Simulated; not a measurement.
**C₁₂H₁₂Sn: one molecule under many settings**

Aim: run C₁₂H₁₂Sn under a spread of inputs, and see what each costs and gives.

Computed with an electronic-structure code, Gaussian basis. Level: the settings change from run to run.

## 1. The molecule

The structure was relaxed beforehand with PBE0-D4 in a triple-zeta def2 set. Sn takes a core potential in def2 sets; no spin-orbit term is included.

SMILES `c1cc[c]([SnH2][c]2ccccc2)cc1`, 25 atoms, charge 0, spin multiplicity 1.

Atoms are counted from 1 here; the program's logs count them from 0.

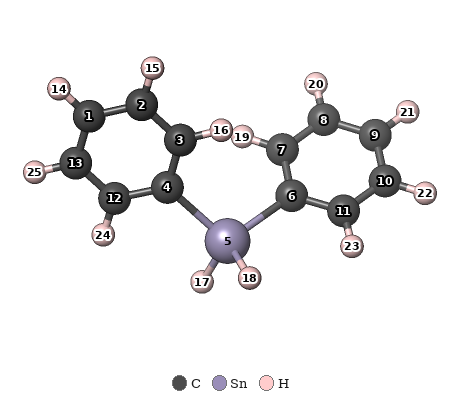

The geometry (carbon dark grey, tin purple, hydrogen pink); atoms are numbered from 1 in the order of the file.

## 2. B2PLYP/ANO-RCC-VTZP

Options: unrestricted orbitals, a grid of angular degree 11.

The input, in.yaml:

```yaml
crystal:
  periodic: [false, false, false]
  atoms:
    - {symbol: C, position_ang: [-3.925391, -0.756389, 0.871082]}
    - {symbol: C, position_ang: [-2.780869, -0.460827, 1.596832]}
    - {symbol: C, position_ang: [-1.529374, -0.655808, 1.030116]}
    - {symbol: C, position_ang: [-1.403257, -1.149365, -0.267379]}
    - {symbol: Sn, position_ang: [0.527734, -1.430676, -1.124973]}
    - {symbol: C, position_ang: [1.752331, 0.192071, -0.483906]}
    - {symbol: C, position_ang: [1.204775, 1.464936, -0.332998]}
    - {symbol: C, position_ang: [1.988817, 2.529205, 0.089198]}
    - {symbol: C, position_ang: [3.333361, 2.333264, 0.367651]}
    - {symbol: C, position_ang: [3.890264, 1.071153, 0.225803]}
    - {symbol: C, position_ang: [3.103052, 0.008598, -0.195763]}
    - {symbol: C, position_ang: [-2.561290, -1.437317, -0.986522]}
    - {symbol: C, position_ang: [-3.814644, -1.244199, -0.422285]}
    - {symbol: H, position_ang: [-4.903771, -0.603781, 1.312609]}
    - {symbol: H, position_ang: [-2.862139, -0.076045, 2.607468]}
    - {symbol: H, position_ang: [-0.644722, -0.411015, 1.610310]}
    - {symbol: H, position_ang: [0.348566, -1.474605, -2.826855]}
    - {symbol: H, position_ang: [1.262207, -2.886996, -0.605266]}
    - {symbol: H, position_ang: [0.152110, 1.634874, -0.538496]}
    - {symbol: H, position_ang: [1.547871, 3.513561, 0.201945]}
    - {symbol: H, position_ang: [3.946866, 3.163833, 0.698157]}
    - {symbol: H, position_ang: [4.940108, 0.912140, 0.446384]}
    - {symbol: H, position_ang: [3.554596, -0.973909, -0.294698]}
    - {symbol: H, position_ang: [-2.493897, -1.813886, -2.002685]}
    - {symbol: H, position_ang: [-4.706503, -1.472917, -0.995327]}
basis:
  gaussian: {orbitals: ANO-RCC-VTZP, final_grid: {core_spheres: 5, valence_spheres: 4, degree: 11}}
magnetization: {spin_polarized: true, initial_magnetization: 0}
hamiltonian: {xc: {name: B2PLYP}}
```

On the command line:

```
dft run in.yaml --threads 11 --pin off --events-out ev --progress --plain --max-ram 166912MiB --backend cuda --devices 0, --max-vram 75GiB
```

The log of the run:

```text
Functional definition: B2PLYP
  name "B2PLYP"
  cite "Grimme, J. Chem. Phys. 124, 034108 (2006) doi:10.1063/1.2148954"
  cite "Becke, Phys. Rev. A 38, 3098 (1988) doi:10.1103/PhysRevA.38.3098"
  cite "Lee, Yang & Parr, Phys. Rev. B 37, 785 (1988) doi:10.1103/PhysRevB.37.785"
  parameter a = 0.53
  parameter c = 0.27
  exchange = (1 - a)*b88_x + a*exact_x
  correlation = (1 - c)*lyp_c + c*(mp2_os + mp2_ss)
3610 factors; integrals over basis functions are off by at most 1.1e-3 eV
mean field evaluation 1: about -180659.8080 eV, gradient 4.9e1 eV
mean field evaluation 2: about -180659.9794 eV, gradient 4.9e1 eV
mean field evaluation 4: about -180671.9372 eV, gradient 5.4e0 eV
mean field evaluation 8: about -180672.0476 eV, gradient 1.1e0 eV
mean field evaluation 16: about -180672.0529 eV, gradient 7.2e-4 eV
mean field evaluation 32: about -180671.0198 eV, gradient 3.6e0 eV
mean field -180672.05290503 eV, -6639.5754803439 hartree, gradient 9.9e-6 eV, S^2 0.000000; 4 other end points of the search recorded, 0 dependent functions left out
30 core orbitals not correlated: weight in the atoms' cores, before any rotation towards them, 1.000 or more for the frozen orbitals, at most 0.000 for the correlated occupied ones
reference -180672.05321098 eV, -6639.5754915873 hartree; 37, 37 occupied and 529, 529 virtual orbitals, 3610 factors
second order -80.50020991 eV of doubles, -0.00000000 eV of singles
Total energy: -180693.78826765 eV, -6640.3742401876 hartree
Relativity: scalar
```

Wall time 18 s (1 × H100 with 11 threads of AMD EPYC 7R13, shared host); peak host memory 6 GiB.

⟨S²⟩ 0.000.

## 3. r2SCAN50/def2-TZVPD

Set apart from the defaults: D4 dispersion.

Edit in.yaml of step 2 so:

```diff
@@ -29,4 +29,3 @@
 basis:
-  gaussian: {orbitals: ANO-RCC-VTZP, final_grid: {core_spheres: 5, valence_spheres: 4, degree: 11}}
-magnetization: {spin_polarized: true, initial_magnetization: 0}
-hamiltonian: {xc: {name: B2PLYP}}
+  gaussian: {orbitals: def2-TZVPD}
+hamiltonian: {xc: {name: r2SCAN50}, dispersion: d4}
```

Same command.

The log of the run (excerpt; [...] marks lines left out):

```text
Functional definition: r2SCAN50
  name "r2SCAN50"
  cite "Bursch, Neugebauer, Ehlert & Grimme, J. Chem. Phys. 156, 134105 (2022) doi:10.1063/5.0086040"
  cite "Furness, Kaplan, Ning, Perdew & Sun, J. Phys. Chem. Lett. 11, 8208 (2020) doi:10.1021/acs.jpclett.0c02405"
  cite "Furness, Kaplan, Ning, Perdew & Sun, J. Phys. Chem. Lett. 11, 9248 (2020) doi:10.1021/acs.jpclett.0c03077"
  parent r2scan
[...]
3902 factors; their error is unknown
[...]
mean field -18465.59595635 eV, -678.5981349653 hartree, gradient 2.7e-5 eV, S^2 0.000000; 0 other end points of the search recorded, 0 dependent functions left out
reference -18465.59597134 eV, -678.5981355161 hartree; 53, 53 occupied and 555, 555 virtual orbitals, 3902 factors
Total energy: -18465.90714866 eV, -678.6095710719 hartree
```

Run time: 2.8 s. Hardware: 1 × H100 with 11 threads of AMD EPYC 7R13, shared host; peak host memory 1.3 GiB.

## 4. PBE0/def2-TZVPD

Options: D3(BJ) with three-body dispersion, relativity set to scalar, high accuracy.

Edit in.yaml of step 3 so:

```diff
@@ -30,2 +30,3 @@
   gaussian: {orbitals: def2-TZVPD}
-hamiltonian: {xc: {name: r2SCAN50}, dispersion: d4}
+hamiltonian: {xc: {name: PBE0}, dispersion: d3bjatm, pseudopotentials: {relativity: scalar}}
+accuracy: high
```

Same command.

The log of the run:

```text
Functional definition: PBE0
  name "PBE0"
  cite "Adamo & Barone, J. Chem. Phys. 110, 6158 (1999) doi:10.1063/1.478522"
  cite "Perdew, Burke & Ernzerhof, Phys. Rev. Lett. 77, 3865 (1996) doi:10.1103/PhysRevLett.77.3865"
  parent pbe
  parameter a = 0.25
  parameter kappa = 0.804
  parameter beta = 0.06672455060314922
  exchange = (1 - a)*pbe_x(kappa = kappa, mu = beta*pi^2/3) + a*exact_x
  correlation = pbe_c(beta = beta)
10253 factors; integrals over basis functions are off by at most 4.5e-8 eV
mean field evaluation 1: about -18443.5457 eV, gradient 9.1e1 eV
mean field evaluation 2: about -18425.3996 eV, gradient 1.2e2 eV
mean field evaluation 4: about -18463.6536 eV, gradient 9.2e0 eV
mean field evaluation 8: about -18464.2896 eV, gradient 2.5e-1 eV
mean field evaluation 16: about -18464.2898 eV, gradient 2.7e-4 eV
mean field -18464.28977822 eV, -678.5501338045 hartree, gradient 2.1e-8 eV, S^2 0.000000; 0 other end points of the search recorded, 0 dependent functions left out
reference -18464.28978433 eV, -678.5501340290 hartree; 53, 53 occupied and 555, 555 virtual orbitals, 10253 factors
Total energy: -18465.05113751 eV, -678.5781132424 hartree
Relativity: scalar
```

It took 12 s on 1 × H100 with 11 threads of AMD EPYC 7R13, shared host; peak host memory 2.7 GiB.

## 5. r2SCAN/x2c-TZVPPall

This run has charge +1, multiplicity 2, restricted open-shell orbitals, atoms shaken by 0.15 Å, D3(BJ) with three-body dispersion, relativity set to scalar.

The input, in.yaml:

```yaml
crystal:
  periodic: [false, false, false]
  atoms:
    - {symbol: C, position_ang: [-3.873562, -0.899486, 0.886691]}
    - {symbol: C, position_ang: [-2.749438, -0.314962, 1.538872]}
    - {symbol: C, position_ang: [-1.454460, -0.766452, 0.968791]}
    - {symbol: C, position_ang: [-1.429778, -0.976281, -0.235824]}
    - {symbol: Sn, position_ang: [0.585359, -1.383268, -0.927813]}
    - {symbol: C, position_ang: [1.709666, 0.161346, -0.274480]}
    - {symbol: C, position_ang: [1.301414, 1.335679, -0.364348]}
    - {symbol: C, position_ang: [2.040667, 2.804326, 0.169115]}
    - {symbol: C, position_ang: [3.648733, 2.328403, 0.456055]}
    - {symbol: C, position_ang: [3.842226, 0.872644, 0.074704]}
    - {symbol: C, position_ang: [3.246412, 0.088984, -0.100722]}
    - {symbol: C, position_ang: [-2.450306, -1.336841, -0.967741]}
    - {symbol: C, position_ang: [-3.840075, -1.171799, -0.445018]}
    - {symbol: H, position_ang: [-4.729557, -0.548839, 1.186031]}
    - {symbol: H, position_ang: [-2.993025, -0.159597, 2.671045]}
    - {symbol: H, position_ang: [-0.532950, -0.531238, 1.777708]}
    - {symbol: H, position_ang: [0.435588, -1.445631, -2.715817]}
    - {symbol: H, position_ang: [1.247420, -2.763753, -0.608880]}
    - {symbol: H, position_ang: [-0.165756, 1.429149, -0.160712]}
    - {symbol: H, position_ang: [1.152994, 3.545020, 0.101693]}
    - {symbol: H, position_ang: [3.892321, 3.143835, 0.598480]}
    - {symbol: H, position_ang: [4.912072, 0.838800, 0.502096]}
    - {symbol: H, position_ang: [3.300937, -0.989421, -0.044889]}
    - {symbol: H, position_ang: [-2.547016, -1.804500, -2.153500]}
    - {symbol: H, position_ang: [-4.656211, -1.647028, -0.744751]}
basis:
  gaussian: {orbitals: x2c-TZVPPall}
total_charge: 1
magnetization: {spin_polarized: false, initial_magnetization: 1}
hamiltonian: {xc: {name: r2SCAN}, dispersion: d3bjatm, pseudopotentials: {relativity: scalar}}
output: {forces: true}
```

The command is unchanged.

The log of the run (excerpt; [...] marks lines left out):

```text
Functional definition: r2SCAN
  name "r2SCAN"
  cite "Furness, Kaplan, Ning, Perdew & Sun, J. Phys. Chem. Lett. 11, 8208 (2020) doi:10.1021/acs.jpclett.0c02405"
  cite "Furness, Kaplan, Ning, Perdew & Sun, J. Phys. Chem. Lett. 11, 9248 (2020) doi:10.1021/acs.jpclett.0c03077"
  parent r2scan
[...]
3436 factors; their error is unknown
[...]
mean field -180688.47402183 eV, -6640.1789452558 hartree, gradient 2.9e-6 eV, S^2 0.750000; 12 other end points of the search recorded, 0 dependent functions left out
[...]
reference -180688.47404466 eV, -6640.1789460947 hartree; 67, 66 occupied and 533, 534 virtual orbitals, 3436 factors
Total energy: -180688.74599922 eV, -6640.1889402405 hartree
Relativity: scalar
Atom 0 at    -3.873562    -0.899486     0.886691 Å, force     4.408736     2.925936    -1.077802 eV/Å
[...]
Atom 15 at    -0.532950    -0.531238     1.777708 Å, force    -2.071774    -0.987448    -2.467831 eV/Å
Atom 16 at     0.435588    -1.445631    -2.715817 Å, force     0.151944     0.293505     0.904069 eV/Å
Atom 17 at     1.247420    -2.763753    -0.608880 Å, force     1.099031    -2.317252     0.942167 eV/Å
Atom 18 at    -0.165756     1.429149    -0.160712 Å, force     3.721878     0.153596    -0.828635 eV/Å
Atom 19 at     1.152994     3.545020     0.101693 Å, force     2.443540    -0.346089     0.526757 eV/Å
Atom 20 at     3.892321     3.143835     0.598480 Å, force     6.969639    13.535621     2.827944 eV/Å
Atom 21 at     4.912072     0.838800     0.502096 Å, force    -0.596475    -0.846292    -1.058806 eV/Å
Atom 22 at     3.300937    -0.989421    -0.044889 Å, force     1.670838    -0.099035    -0.001081 eV/Å
Atom 23 at    -2.547016    -1.804500    -2.153500 Å, force     1.255182     1.651413     3.384616 eV/Å
Atom 24 at    -4.656211    -1.647028    -0.744751 Å, force    -3.378458    -1.466027    -2.697457 eV/Å
Dipole moment:     0.023856     0.613021     0.553498 e Å
```

It took 23 s on 1 × H100 with 11 threads of AMD EPYC 7R13, shared host; peak host memory 1.9 GiB.

Largest force 55.857 eV/Å.

## 6. BCCD(T)/def2-mTZVP

Options: atoms shaken by 0.15 Å, the search for lower states set to full.

The input, in.yaml:

```yaml
crystal:
  periodic: [false, false, false]
  atoms:
    - {symbol: C, position_ang: [-3.933204, -0.756946, 0.899664]}
    - {symbol: C, position_ang: [-2.982787, -0.070085, 1.663767]}
    - {symbol: C, position_ang: [-1.690442, -0.511709, 1.058983]}
    - {symbol: C, position_ang: [-1.599875, -1.155885, -0.351022]}
    - {symbol: Sn, position_ang: [0.510527, -1.410769, -1.076205]}
    - {symbol: C, position_ang: [1.705934, 0.085539, -0.261461]}
    - {symbol: C, position_ang: [1.029007, 1.502074, -0.351678]}
    - {symbol: C, position_ang: [1.985103, 2.658188, -0.065841]}
    - {symbol: C, position_ang: [3.545843, 2.198114, 0.290687]}
    - {symbol: C, position_ang: [3.776091, 1.077442, 0.447310]}
    - {symbol: C, position_ang: [3.038393, -0.103634, -0.054793]}
    - {symbol: C, position_ang: [-2.894541, -1.437284, -1.052709]}
    - {symbol: C, position_ang: [-3.760334, -1.174458, -0.684642]}
    - {symbol: H, position_ang: [-4.636970, -0.643328, 1.403588]}
    - {symbol: H, position_ang: [-2.843086, 0.202790, 2.411849]}
    - {symbol: H, position_ang: [-0.547654, -0.467837, 1.534882]}
    - {symbol: H, position_ang: [0.292364, -1.668967, -2.488085]}
    - {symbol: H, position_ang: [1.284099, -2.929838, -0.832612]}
    - {symbol: H, position_ang: [0.277077, 1.913810, -0.534165]}
    - {symbol: H, position_ang: [1.702489, 3.501564, 0.365543]}
    - {symbol: H, position_ang: [4.105747, 3.231184, 0.716011]}
    - {symbol: H, position_ang: [4.892053, 0.859595, 0.695378]}
    - {symbol: H, position_ang: [3.407172, -0.965445, -0.278052]}
    - {symbol: H, position_ang: [-2.612973, -1.785829, -2.166357]}
    - {symbol: H, position_ang: [-4.575433, -1.156710, -0.847242]}
basis:
  gaussian: {orbitals: def2-mTZVP}
hamiltonian: {xc: {name: HF}}
correlation: {method: bccd_t}
scf: {lower_state_search: full}
```

Launched as before.

The log of the run (excerpt; [...] marks lines left out):

```text
Functional definition: HF
  name "HF"
  cite "Fock, Z. Phys. 61, 126 (1930) doi:10.1007/BF01340294"
  parent pbe
[...]
2965 factors; integrals over basis functions are off by at most 1.1e-3 eV
[...]
mean field -18336.73256319 eV, -673.8624926134 hartree, gradient 6.5e-6 eV, S^2 0.000000; 1 other end points of the search recorded, 0 dependent functions left out; unrestricted orbitals would lower it
[...]
unrestricted determinant -18337.77593890 eV, -673.9008359635 hartree, S^2 1.7974
16 core orbitals not correlated: weight in the atoms' cores, before any rotation towards them, 1.000 or more for the frozen orbitals, at most 0.000 for the correlated occupied ones
reference -18336.73256319 eV, -673.8624926134 hartree; 37, 37 occupied and 247, 247 virtual orbitals, 2965 factors
second order -47.53976408 eV of doubles, -0.00000000 eV of singles
cycle   1  -47.31579424 eV  change    2.2e-1 eV  update   2.0e-1
[...]
cycle  12  -49.24062927 eV  change   -5.6e-5 eV  update   2.4e-5
perturbative correction -2.79885272 eV, -0.1028559402 hartree
Total energy: -18388.77204517 eV, -675.7749083027 hartree
```

It took 18 s on 1 × H100 with 11 threads of AMD EPYC 7R13, shared host; peak host memory 1.8 GiB.

## 7. SPW92/def2-SVPD

Set apart from the defaults: coordinates scaled by 0.96, density fitting with def2-universal-jkfit.

The input, in.yaml:

```yaml
crystal:
  periodic: [false, false, false]
  atoms:
    - {symbol: C, position_ang: [-3.768375, -0.726133, 0.836239]}
    - {symbol: C, position_ang: [-2.669635, -0.442394, 1.532959]}
    - {symbol: C, position_ang: [-1.468199, -0.629575, 0.988912]}
    - {symbol: C, position_ang: [-1.347126, -1.103391, -0.256684]}
    - {symbol: Sn, position_ang: [0.506625, -1.373449, -1.079975]}
    - {symbol: C, position_ang: [1.682238, 0.184388, -0.464550]}
    - {symbol: C, position_ang: [1.156584, 1.406338, -0.319679]}
    - {symbol: C, position_ang: [1.909264, 2.428037, 0.085630]}
    - {symbol: C, position_ang: [3.200026, 2.239934, 0.352945]}
    - {symbol: C, position_ang: [3.734653, 1.028307, 0.216771]}
    - {symbol: C, position_ang: [2.978930, 0.008254, -0.187933]}
    - {symbol: C, position_ang: [-2.458838, -1.379824, -0.947061]}
    - {symbol: C, position_ang: [-3.662059, -1.194431, -0.405394]}
    - {symbol: H, position_ang: [-4.707621, -0.579630, 1.260105]}
    - {symbol: H, position_ang: [-2.747654, -0.073003, 2.503170]}
    - {symbol: H, position_ang: [-0.618933, -0.394575, 1.545898]}
    - {symbol: H, position_ang: [0.334623, -1.415621, -2.713781]}
    - {symbol: H, position_ang: [1.211719, -2.771516, -0.581055]}
    - {symbol: H, position_ang: [0.146026, 1.569479, -0.516956]}
    - {symbol: H, position_ang: [1.485956, 3.373019, 0.193868]}
    - {symbol: H, position_ang: [3.788992, 3.037279, 0.670230]}
    - {symbol: H, position_ang: [4.742504, 0.875654, 0.428529]}
    - {symbol: H, position_ang: [3.412412, -0.934953, -0.282910]}
    - {symbol: H, position_ang: [-2.394141, -1.741331, -1.922577]}
    - {symbol: H, position_ang: [-4.518243, -1.414001, -0.955513]}
basis:
  gaussian: {orbitals: def2-SVPD, fitting: {mean_field: def2-universal-jkfit}}
hamiltonian: {xc: {name: SPW92}}
output: {forces: true}
```

Launched as before.

The log of the run (excerpt; [...] marks lines left out):

```text
Functional definition: SPW92
  name "SPW92"
  cite "Dirac, Proc. Camb. Phil. Soc. 26, 376 (1930) doi:10.1017/S0305004100016108"
  cite "Slater, Phys. Rev. 81, 385 (1951) doi:10.1103/PhysRev.81.385"
  cite "Perdew & Wang, Phys. Rev. B 45, 13244 (1992) doi:10.1103/PhysRevB.45.13244"
[...]
1334 factors; integrals over basis functions are off by at most 3.0e-1 eV
[...]
mean field -18333.65860247 eV, -673.7495266405 hartree, gradient 6.3e-5 eV, S^2 0.000000; 0 other end points of the search recorded, 0 dependent functions left out
[...]
reference -18333.65867202 eV, -673.7495291964 hartree; 53, 53 occupied and 315, 315 virtual orbitals, 1334 factors
Total energy: -18333.65867202 eV, -673.7495291964 hartree
Atom 0 at    -3.768375    -0.726133     0.836239 Å, force    -1.150600     0.183049     0.532712 eV/Å
[...]
Atom 15 at    -0.618933    -0.394575     1.545898 Å, force     2.018898     0.565142     1.327509 eV/Å
Atom 16 at     0.334623    -1.415621    -2.713781 Å, force    -0.137228    -0.042850    -1.172223 eV/Å
Atom 17 at     1.211719    -2.771516    -0.581055 Å, force     0.522198    -0.999089     0.350567 eV/Å
Atom 18 at     0.146026     1.569479    -0.516956 Å, force    -2.406202     0.391487    -0.463832 eV/Å
Atom 19 at     1.485956     3.373019     0.193868 Å, force    -1.002947     2.228703     0.253239 eV/Å
Atom 20 at     3.788992     3.037279     0.670230 Å, force     1.396555     1.888907     0.751014 eV/Å
Atom 21 at     4.742504     0.875654     0.428529 Å, force     2.379942    -0.365571     0.496862 eV/Å
Atom 22 at     3.412412    -0.934953    -0.282910 Å, force     1.026336    -2.224155    -0.224879 eV/Å
Atom 23 at    -2.394141    -1.741331    -1.922577 Å, force     0.148601    -0.855453    -2.302842 eV/Å
Atom 24 at    -4.518243    -1.414001    -0.955513 Å, force    -2.019090    -0.522438    -1.302991 eV/Å
Dipole moment:    -0.057938     0.154590     0.122116 e Å
```

Wall time 1.8 s (1 × H100 with 11 threads of AMD EPYC 7R13, shared host); peak host memory 0.84 GiB.

Largest force 2.482 eV/Å, dipole 0.99 D.

## 8. revPBE0/def2-mTZVPP

This run has atoms shaken by 0.03 Å, the search for lower states set to full.

The input, in.yaml:

```yaml
crystal:
  periodic: [false, false, false]
  atoms:
    - {symbol: C, position_ang: [-3.910110, -0.725851, 0.917315]}
    - {symbol: C, position_ang: [-2.765033, -0.428845, 1.544821]}
    - {symbol: C, position_ang: [-1.547317, -0.617881, 1.026162]}
    - {symbol: C, position_ang: [-1.425028, -1.189100, -0.237387]}
    - {symbol: Sn, position_ang: [0.484850, -1.380136, -1.109987]}
    - {symbol: C, position_ang: [1.740236, 0.141910, -0.515745]}
    - {symbol: C, position_ang: [1.214410, 1.445441, -0.308481]}
    - {symbol: C, position_ang: [1.962653, 2.561957, 0.078806]}
    - {symbol: C, position_ang: [3.371454, 2.350250, 0.386612]}
    - {symbol: C, position_ang: [3.943275, 1.099036, 0.274306]}
    - {symbol: C, position_ang: [3.120422, -0.016061, -0.165777]}
    - {symbol: C, position_ang: [-2.627311, -1.457333, -0.953510]}
    - {symbol: C, position_ang: [-3.854459, -1.230732, -0.442590]}
    - {symbol: H, position_ang: [-4.915068, -0.612417, 1.296223]}
    - {symbol: H, position_ang: [-2.838235, -0.062333, 2.586912]}
    - {symbol: H, position_ang: [-0.682657, -0.395892, 1.601127]}
    - {symbol: H, position_ang: [0.341985, -1.488030, -2.805768]}
    - {symbol: H, position_ang: [1.293336, -2.910927, -0.619422]}
    - {symbol: H, position_ang: [0.191857, 1.685495, -0.557061]}
    - {symbol: H, position_ang: [1.504158, 3.514422, 0.249298]}
    - {symbol: H, position_ang: [3.897176, 3.200388, 0.762981]}
    - {symbol: H, position_ang: [4.937438, 0.924552, 0.451445]}
    - {symbol: H, position_ang: [3.551084, -0.992631, -0.267894]}
    - {symbol: H, position_ang: [-2.494942, -1.828295, -1.974980]}
    - {symbol: H, position_ang: [-4.704969, -1.475084, -0.991953]}
basis:
  gaussian: {orbitals: def2-mTZVPP}
hamiltonian: {xc: {name: revPBE0}}
scf: {lower_state_search: full}
output: {forces: true}
```

Launched as before.

The log of the run (excerpt; [...] marks lines left out):

```text
Functional definition: revPBE0
  name "revPBE0"
  cite "Zhang & Yang, Phys. Rev. Lett. 80, 890 (1998) doi:10.1103/PhysRevLett.80.890"
  cite "Adamo & Barone, J. Chem. Phys. 110, 6158 (1999) doi:10.1063/1.478522"
  cite "Perdew, Burke & Ernzerhof, Phys. Rev. Lett. 77, 3865 (1996) doi:10.1103/PhysRevLett.77.3865"
[...]
3105 factors; integrals over basis functions are off by at most 1.3e-3 eV
[...]
mean field -18468.87378748 eV, -678.7185930376 hartree, gradient 6.7e-5 eV, S^2 0.000000; 0 other end points of the search recorded, 0 dependent functions left out
[...]
reference -18468.87385327 eV, -678.7185954555 hartree; 53, 53 occupied and 271, 271 virtual orbitals, 3105 factors
Total energy: -18468.87385327 eV, -678.7185954555 hartree
Atom 0 at    -3.910110    -0.725851     0.917315 Å, force    -2.152966    -1.235189    -3.678555 eV/Å
[...]
Atom 15 at    -0.682657    -0.395892     1.601127 Å, force     0.719474     0.299273     0.484116 eV/Å
Atom 16 at     0.341985    -1.488030    -2.805768 Å, force    -0.086506     0.077323    -0.145135 eV/Å
Atom 17 at     1.293336    -2.910927    -0.619422 Å, force    -0.432551     0.747094    -0.200864 eV/Å
Atom 18 at     0.191857     1.685495    -0.557061 Å, force    -0.470980    -0.339707     0.001276 eV/Å
Atom 19 at     1.504158     3.514422     0.249298 Å, force    -0.168137     0.435202    -0.090128 eV/Å
Atom 20 at     3.897176     3.200388     0.762981 Å, force     0.659082     0.387261     0.094611 eV/Å
Atom 21 at     4.937438     0.924552     0.451445 Å, force     2.415119    -0.325223     0.605477 eV/Å
Atom 22 at     3.551084    -0.992631    -0.267894 Å, force     0.416365    -0.395503     0.034274 eV/Å
Atom 23 at    -2.494942    -1.828295    -1.974980 Å, force    -0.311119    -0.033878     0.185719 eV/Å
Atom 24 at    -4.704969    -1.475084    -0.991953 Å, force    -1.533378    -0.237907    -0.743000 eV/Å
Dipole moment:    -0.108432     0.232075     0.141305 e Å
```

Wall time 2.2 s (1 × H100 with 11 threads of AMD EPYC 7R13, shared host); peak host memory 1 GiB.

Largest force 4.438 eV/Å, dipole 1.41 D.

(Continued in part 2 of 2.)
